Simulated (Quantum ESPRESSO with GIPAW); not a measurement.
# ¹³C powder pattern of C₃H₆NS₂ at rest

C₃H₆NS₂ (space group C2/m, No. 12). The magnetic shielding tensors come from a GIPAW calculation (PBEsol, Quantum ESPRESSO), after the atoms had been relaxed in the given cell. A straight line, fitted to 5 measured shifts of other solids with a scatter of 0.8 ppm, turns shielding into shift; the zero is tetramethylsilane. The plot shows what one of the C sites, C(3), would give in a powder that doesn't spin, from the shielding tensor alone; couplings to other nuclei are left out, and 3.5 ppm of broadening is added.

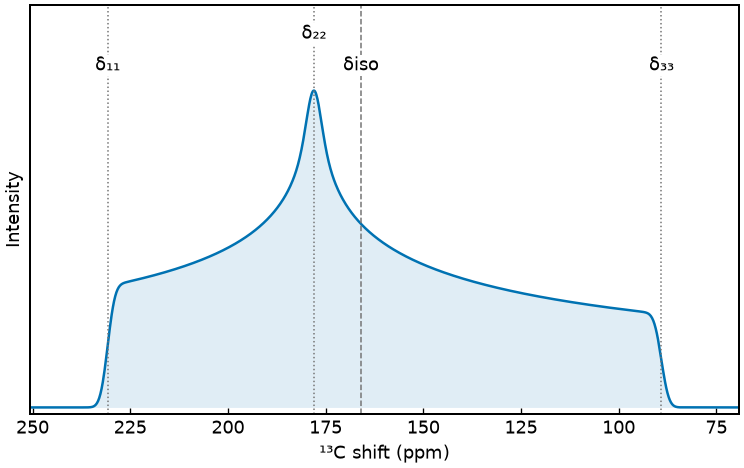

C(3) has one N and two S at 1.30 to 1.76 Å. The pattern begins at δ₁₁ = 230.8 ppm, peaks at δ₂₂ = 178.0 ppm and ends at δ₃₃ = 89.1 ppm: the shifts with the field along each of the tensor's own axes. The span is 141.7 ppm and the skew 0.25; the mean of the three, 165.9 ppm, is where the line stands under fast magic-angle spinning. The most shielded direction (δ₃₃) stands at right angles to the plane of the three N and S neighbours.

Measured cost of this study's runs, whether or not they are used above (PBEsol, H6C3S2N, 24 atoms, k-mesh 4×4×3, cutoff 55 Ry), all on 4 MPI ranks of Arm Neoverse V1, shared host:

| program | run | wall time |
| --- | --- | --- |
| Quantum ESPRESSO | SCF | 2.2 min |
| Quantum ESPRESSO's gipaw.x | NMR shieldings | 24 min |

Each time is that of one step. Some steps read the files of earlier runs, which need not all be listed here.

[This study's Quantum ESPRESSO runs used a patched development version (8.0dev).]
